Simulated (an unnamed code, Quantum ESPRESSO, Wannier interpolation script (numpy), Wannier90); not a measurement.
# Au: intrinsic spin Hall effect, part 2 of 3

Aim: the intrinsic spin Hall conductivity of Au and its change with filling.

Quantum ESPRESSO and Wannier90; PBEsol, plane waves, spinors with spin–orbit coupling; Wannier interpolation.

So far. Step 2 (SCF on spinors): The run, held to time reversal, converged; its Fermi energy lies at 20.70 eV on this program's zero. Step 6 (A changed input): Every frozen state needs a function of its own, and at some k-point this window holds more states than there are functions. The top of the frozen window has to come down.

The database entry behind the starting cell differs from later determinations by our own check (0.1 to 0.3 % short, probably kX units), so it need not match the best structure at ambient conditions.

## Step 7: Wannier90

Level of this step: PBEsol plane-wave DFT on spinors with spin-orbit coupling, PseudoDojo norm-conserving fully relativistic potentials; Wannier functions (Wannier90).

The subspace is chosen for smoothness across the zone with the frozen states kept; with no localisation steps the functions are the projections of the trial orbitals on that subspace.

Contents of w.win:

```
num_wann = 18
num_bands = 38
exclude_bands = 1-8
dis_win_max = 57.84
dis_froz_max = 23.7
dis_num_iter = 100
dis_conv_tol = 1e-7
dis_mix_ratio = 0.8
num_iter = 0
conv_tol = 1e-6
conv_window = 4
num_print_cycles = 50
guiding_centres = true
spinors = true
spn_formatted = true
write_u_matrices = true
begin projections
f=0.000000,0.000000,0.000000:s;p;d
end projections
begin unit_cell_cart
ang
 0.00000000 2.03500000 2.03500000
 2.03500000 0.00000000 2.03500000
 2.03500000 2.03500000 0.00000000
end unit_cell_cart
begin atoms_frac
Au 0.00000000 0.00000000 0.00000000
end atoms_frac
mp_grid = 6 6 6
begin kpoints
 0.0000000000 0.0000000000 0.0000000000
 0.0000000000 0.0000000000 0.1666666667
 0.0000000000 0.0000000000 0.3333333333
 ... (the rest of the uniform mesh)
end kpoints
```

Launch:

```
> OMP_NUM_THREADS=1 mpirun -n 4 wannier90.x w > wannier90.out
```

Output:

```text
[excerpt: banners, tables of k-points and intermediate centres left out]
                                    SYSTEM
                                    ------
                              Lattice Vectors (Ang)
                    a_1     0.000000   2.035000   2.035000
                    a_2     2.035000   0.000000   2.035000
                    a_3     2.035000   2.035000   0.000000
                   Unit Cell Volume:      16.85479  (Ang^3)
                        Reciprocal-Space Vectors (Ang^-1)
                    b_1    -1.543780   1.543780   1.543780
                    b_2     1.543780  -1.543780   1.543780
                    b_3     1.543780   1.543780  -1.543780
 *----------------------------------------------------------------------------*
 |   Site       Fractional Coordinate          Cartesian Coordinate (Ang)     |
 +----------------------------------------------------------------------------+
 | au   1   0.00000   0.00000   0.00000   |    0.00000   0.00000   0.00000    |
 *----------------------------------------------------------------------------*
                                ------------
                                K-POINT GRID
                                ------------
             Grid size =  6 x  6 x  6      Total points =  216
 *---------------------------------- MAIN ------------------------------------*
 |  Number of Wannier Functions               :                18             |
 |  Number of Objective Wannier Functions     :                18             |
 |  Number of input Bloch states              :                38             |
 |  Output verbosity (1=low, 5=high)          :                 1             |
[... cut ...]
 |  Iter     Omega_I(i-1)      Omega_I(i)      Delta (frac.)    Time   |<-- DIS
 +---------------------------------------------------------------------+<-- DIS
[... further iterations ...]
             <<<      Delta < 1.000E-07  over  3 iterations     >>>
             <<< Disentanglement convergence criteria satisfied >>>
        Final Omega_I    14.00695413 (Ang^2)
 +----------------------------------------------------------------------------+
 Writing checkpoint file w.chk... done
 *------------------------------- WANNIERISE ---------------------------------*
[... further iterations ...]
 | Iter  Delta Spread     RMS Gradient      Spread (Ang^2)  |<-- CONV
 +--------------------------------------------------------------------+<-- CONV
 Initial State
      0     0.242E+02     0.0000000000       24.1809720976  <-- CONV
 Final State
  WF centre and spread    1  ( -0.000000, -0.000000,  0.000000 )     1.86299170
  WF centre and spread    2  ( -0.000000,  0.000000,  0.000000 )     1.86299170
  WF centre and spread    3  ( -0.000000,  0.000000, -0.000000 )     2.09617200
  WF centre and spread    4  ( -0.000000, -0.000000, -0.000000 )     2.09617200
  WF centre and spread    5  (  0.000000, -0.000000, -0.000000 )     2.09619874
  WF centre and spread    6  (  0.000000, -0.000000, -0.000000 )     2.09619874
  WF centre and spread    7  ( -0.000000,  0.000000,  0.000000 )     2.09619874
  WF centre and spread    8  (  0.000000, -0.000000, -0.000000 )     2.09619874
  WF centre and spread    9  ( -0.000000, -0.000000,  0.000000 )     0.79993954
  WF centre and spread   10  (  0.000000, -0.000000,  0.000000 )     0.79993954
  WF centre and spread   11  ( -0.000000,  0.000000, -0.000000 )     0.77968161
  WF centre and spread   12  ( -0.000000,  0.000000, -0.000000 )     0.77968161
  WF centre and spread   13  (  0.000000,  0.000000, -0.000000 )     0.77968161
  WF centre and spread   14  ( -0.000000,  0.000000,  0.000000 )     0.77968161
  WF centre and spread   15  (  0.000000,  0.000000, -0.000000 )     0.79994029
  WF centre and spread   16  ( -0.000000,  0.000000,  0.000000 )     0.79994029
  WF centre and spread   17  ( -0.000000, -0.000000, -0.000000 )     0.77968182
  WF centre and spread   18  (  0.000000,  0.000000,  0.000000 )     0.77968182
  Sum of centres and spreads ( -0.000000, -0.000000, -0.000000 )    24.18097210
         Spreads (Ang^2)       Omega I      =    14.006954134
        ================       Omega D      =     0.001149663
                               Omega OD     =    10.172868301
    Final Spread (Ang^2)       Omega Total  =    24.180972098
 Writing checkpoint file w.chk... done
 *---------------------------------------------------------------------------*
 |                               PLOTTING                                    |
 *---------------------------------------------------------------------------*
 All done: wannier90 exiting
```

Numbers from this step:

| Property | Result |
| --- | --- |
| gauge-invariant spread | 14.01 Å² |
| diagonal spread | 0.001150 Å² |
| off-diagonal spread | 10.17 Å² |
| total spread | 24.18 Å² |

## Step 8: Check of the interpolation

Before any sum the model is held against the path.

Contents of w.win:

```
(the same file with)
geninterp = true
```

Launch:

```
> OMP_NUM_THREADS=1 postw90.x w > geninterp.out
```

Output:

```text
[excerpt: banners, tables of k-points and intermediate centres left out]
                                    SYSTEM
                                    ------
                              Lattice Vectors (Ang)
                    a_1     0.000000   2.035000   2.035000
                    a_2     2.035000   0.000000   2.035000
                    a_3     2.035000   2.035000   0.000000
                   Unit Cell Volume:      16.85479  (Ang^3)
                        Reciprocal-Space Vectors (Ang^-1)
                    b_1    -1.543780   1.543780   1.543780
                    b_2     1.543780  -1.543780   1.543780
                    b_3     1.543780   1.543780  -1.543780
 *----------------------------------------------------------------------------*
 |   Site       Fractional Coordinate          Cartesian Coordinate (Ang)     |
 +----------------------------------------------------------------------------+
 | au   1   0.00000   0.00000   0.00000   |    0.00000   0.00000   0.00000    |
 *----------------------------------------------------------------------------*
 *-------------------------------- POSTW90 -----------------------------------*
 |  Number of Wannier Functions               :                18             |
 |  Number of electrons per state             :                 1             |
 |  Scissor shift applied to conduction bands :             0.000             |
 |  Number of valence bands                   :       not defined             |
 |  Fermi energy (eV)                         :             0.000             |
 |  Output verbosity (1=low, 5=high)          :                 1             |
 |  Timing Level (1=low, 5=high)              :                 1             |
 |  Optimisation (0=memory, 3=speed)          :                 3             |
[... cut ...]
 |  Global interpolation k-points defined     :                 F             |
 *----------------------------------------------------------------------------*
 *----------------------------------------------------------------------------*
 *------------------------Generic Band Interpolation--------------------------*
 |  Compute Properties at given k-points      :                 T             |
 |  Calculate band gradients                  :                 F             |
 |  Write data into a single file             :                 T             |
 *----------------------------------------------------------------------------*
 *---------------------------------- K-MESH ----------------------------------*
 +----------------------------------------------------------------------------+
 |                    Distance to Nearest-Neighbour Shells                    |
 |                    ------------------------------------                    |
 |          Shell             Distance (Ang^-1)          Multiplicity         |
 |          -----             -----------------          ------------         |
 +----------------------------------------------------------------------------+
 | The b-vectors are chosen automatically                                     |
 | The following shells are used:                       1                     |
 +----------------------------------------------------------------------------+
 |                        Shell   # Nearest-Neighbours                        |
 |                        -----   --------------------                        |
 |                          1               8                                 |
 +----------------------------------------------------------------------------+
 | Completeness relation is fully satisfied [Eq. (B1), PRB 56, 12847 (1997)]  |
 +----------------------------------------------------------------------------+
 |                  b_k Vectors (Ang^-1) and Weights (Ang^2)                  |
 |                  ----------------------------------------                  |
 |            No.         b_k(x)      b_k(y)      b_k(z)        w_b           |
 |            ---        --------------------------------     --------        |
 +----------------------------------------------------------------------------+
 |                           b_k Directions (Ang^-1)                          |
 |                           -----------------------                          |
 |            No.           x           y           z                         |
 |            ---        --------------------------------                     |
 +----------------------------------------------------------------------------+
 Reading restart information from file w.chk :
 written on   at 23:59:40 ... done
 *---------------------------------------------------------------------------*
 |                      Generic Band Interpolation routines                  |
 *---------------------------------------------------------------------------*
 |                                All done.                                  |
 *---------------------------------------------------------------------------*
 All done: postw90 exiting
```

Wannier model against the run's bands. The electronic bands at the labelled points (eV, zero at the Fermi level; # counts the bands kept):

```tsv
point	#3	#4	#5	#6	#7	#8	#9	#10
Γ	-5.23	-5.23	-4.04	-4.04	-2.79	-2.79	-2.79	-2.79
X	-2.07	-2.07	-1.86	-1.86	-0.83	-0.83	0.82	0.82
U	-3.87	-3.87	-2.79	-2.79	-1.74	-1.74	3.98	3.98
K	-3.87	-3.87	-2.79	-2.79	-1.74	-1.74	3.98	3.98
Γ	-5.23	-5.23	-4.04	-4.04	-2.79	-2.79	-2.79	-2.79
L	-4.17	-4.17	-2.12	-2.12	-1.41	-1.41	-1.10	-1.10
```

The same for DFT:

```tsv
point	#3	#4	#5	#6	#7	#8	#9	#10
Γ	-5.23	-5.23	-4.04	-4.04	-2.79	-2.79	-2.79	-2.79
X	-2.07	-2.07	-1.86	-1.86	-0.83	-0.83	0.82	0.82
U	-3.86	-3.86	-2.79	-2.79	-1.74	-1.74	3.88	3.88
K	-3.86	-3.86	-2.79	-2.79	-1.74	-1.74	3.88	3.88
Γ	-5.23	-5.23	-4.04	-4.04	-2.79	-2.79	-2.79	-2.79
L	-4.17	-4.17	-2.12	-2.12	-1.41	-1.41	-1.10	-1.10
```

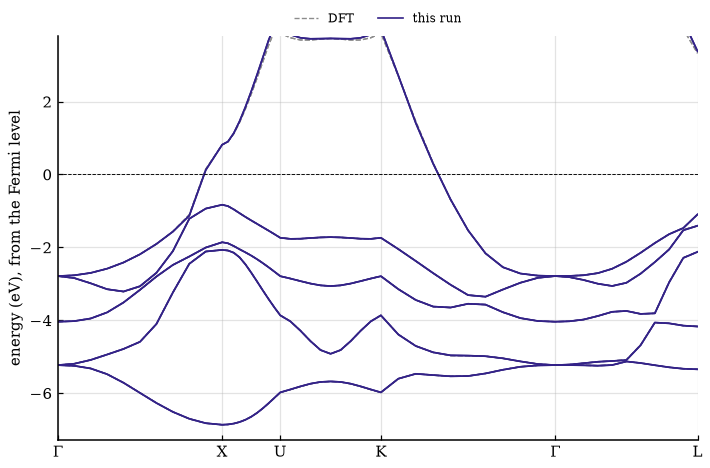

Electronic bands along the path; dashed: DFT.

This step gave:

| Quantity | Value |
| --- | --- |
| miss along the path near the Fermi energy, r.m.s. | 0.0154 eV |
| miss along the path near the Fermi energy, largest | 0.0447 eV |

## Step 9: Berry-phase sums

Now the model is summed over the zone. Several meshes show the convergence; the finer ones use the symmetry of the state to skip equivalent points.

A script takes Wannier90's subspace and gauge as they are, with no iterations of its own, and reads the exact spin matrices. Pairs of states closer than 0.02 eV are damped in the spin and orbital sums (the key broadening serves the optics alone). Meshes are rounded to multiples of the Wannier mesh, and the results are averaged over the point group, which imposes its zeros and equalities. 

Contents of berry.in:

```
seed = w
model = wannier90
reduce_mesh = true
fermi_energy = 20.70484
temperature = 300
threads = 4
electrons = 11
meshes = 42 42 42  90 90 90  132 132 132
outer_window = 10.58 57.84
frozen_window = 10.58 23.7
broadening = 0.05
```

Launch:

```
> python berry.py berry.in
```

Output:

```text
Wannier interpolation of Berry-phase quantities

 bands 38, functions 18, k-points 216 (6 6 6), neighbours 8
 states in the outer window: 32 to 36; frozen: 10 to 12
 subspace: Omega_I = 14.0070 A^2 [...]; least singular value of the projections 1.68e-01; [...]; share on the trial orbitals 0.9959
 total spread 24.1810 A^2
   n      centre (A)                     spread (A^2)
   1    0.0000    0.0000    0.0000     1.8630
   2    0.0000    0.0000    0.0000     1.8630
   3    0.0000    0.0000    0.0000     2.0962
   4    0.0000    0.0000    0.0000     2.0962
   5    0.0000    0.0000    0.0000     2.0962
   6    0.0000    0.0000    0.0000     2.0962
[...]
sums are averaged over 96 operations of the point group (48 with time reversal)
 Fermi level of the model for 11 electrons at 300 K: 20.9038 eV (+199 meV from the typed one)
 model ready after 3 s

 anomalous Hall conductivity at the Fermi level (S/cm)
   mesh            T = 0: yz          zx          xy    |  T: yz          zx          xy       seconds   points summed
   42   42   42          0.0         0.0         0.0  |         0.0         0.0         0.0       8.8     74088
   90   90   90          0.0         0.0         0.0  |         0.0         0.0         0.0       3.2     25920
  132  132  132          0.0         0.0         0.0  |         0.0         0.0         0.0       8.3     70848
 mesh 42 42 42: spin Hall z:xy x:yz y:zx     373.2     373.2     373.2; orbital    -803.4    -803.4    -803.4; Nernst   0.000   0.000   0.000
 mesh 90 90 90: spin Hall z:xy x:yz y:zx     373.0     373.0     373.0; orbital    -803.1    -803.1    -803.1; Nernst   0.000   0.000   0.000
 mesh 132 132 132: spin Hall z:xy x:yz y:zx     372.9     372.9     372.9; orbital    -803.2    -803.2    -803.2; Nernst   0.000   0.000   0.000
 largest part removed by the averaging on the shifted mesh 42 42 42 (noise of model and mesh): ahc 0, shc 0, ohc 1

 at the Fermi level, T = 300 K: states below 11.000, density of states 0.299 /eV a cell
[...]
plasma energies xx yy zz (eV):    8.682    8.682    8.682
[...]
spin Hall conductivity ((hbar/e) S/cm); rows current, columns field
   x         0.0        0.0        0.0
             0.0        0.0      372.9
             0.0     -372.9        0.0
   y         0.0        0.0     -372.9
             0.0        0.0        0.0
           372.9        0.0        0.0
   z         0.0      372.9        0.0
          -372.9        0.0        0.0
             0.0        0.0        0.0
 orbital (atom-centred) Hall conductivity ((hbar/e) S/cm); rows current, columns field
   x         0.0        0.0        0.0
             0.0        0.0     -803.2
             0.0      803.2        0.0
   y         0.0        0.0      803.2
             0.0        0.0        0.0
          -803.2        0.0        0.0
   z         0.0     -803.2        0.0
           803.2        0.0        0.0
             0.0        0.0        0.0
[...]
done after 23 s
```

Run time: 23 s. Hardware: 4 threads; peak memory 0.26 GiB; 88 s of CPU time.

Counting electrons on the dense mesh moves the Fermi energy by +199 meV from the typed one; the mesh and smearing of the self-consistent run and the miss of the model all enter. All sums of the script use the moved value.

The model follows the run's bands within 1.5 eV of the Fermi energy to 15 meV r.m.s. and 45 meV at worst, inside the 50 and 400 meV that were set as limits.

On the meshes from coarse to fine the spin Hall component z:xy at 300 K reads 373, 373 and 373 (hbar/e) S/cm. The last step changes it by under 1 %, so at the Fermi energy the sum has settled for this model.

T = 300 K, mesh [132, 132, 132]. The spin Hall conductivity, z:xy = x:yz = y:zx by shift of the Fermi energy, zero at the neutral filling:

```tsv
shift of the Fermi energy (eV)	spin Hall conductivity, z:xy = x:yz = y:zx ((hbar/e) S/cm)
-1.50	1329
-1.25	946
-1.00	733
-0.75	600
-0.50	502
-0.25	429
0.00	373
0.25	330
0.50	296
0.75	270
1.00	250
1.25	234
1.50	224
```

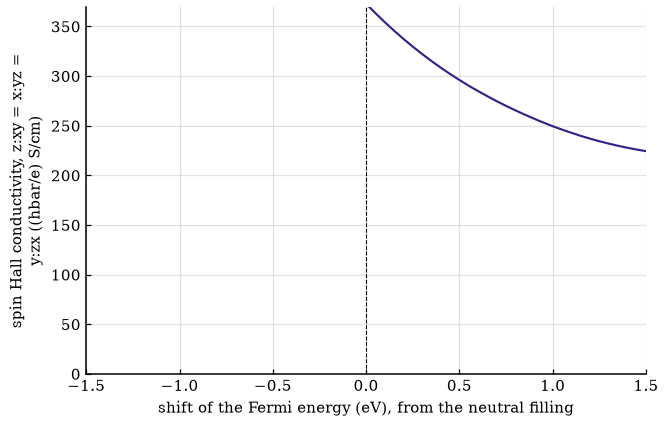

Spin Hall conductivity, z:xy = x:yz = y:zx against shift of the Fermi energy.

[end of part 2 of 3]

[Logs and program files are shortened in this print: banners, set-up blocks, solver, clock and traceback lines can be left out without a mark of their own.]

[Logs are printed without paths, hosts, clocks, repeated set-up lines and the standing remarks that a program may print on its own settings, such as how far it seeks lower states.]

[Hosts, paths, dates, database ids (printed as entryN), source tags and the programs' standing remarks are cut or masked in the printed files.]

[Where a cell is said to come from a database of computed structures, the database is the Materials Project.]

[Lattice constants of own cells that a recipe calls measured were typed without a cited source.]

[This study's Quantum ESPRESSO runs used version 7.5.]
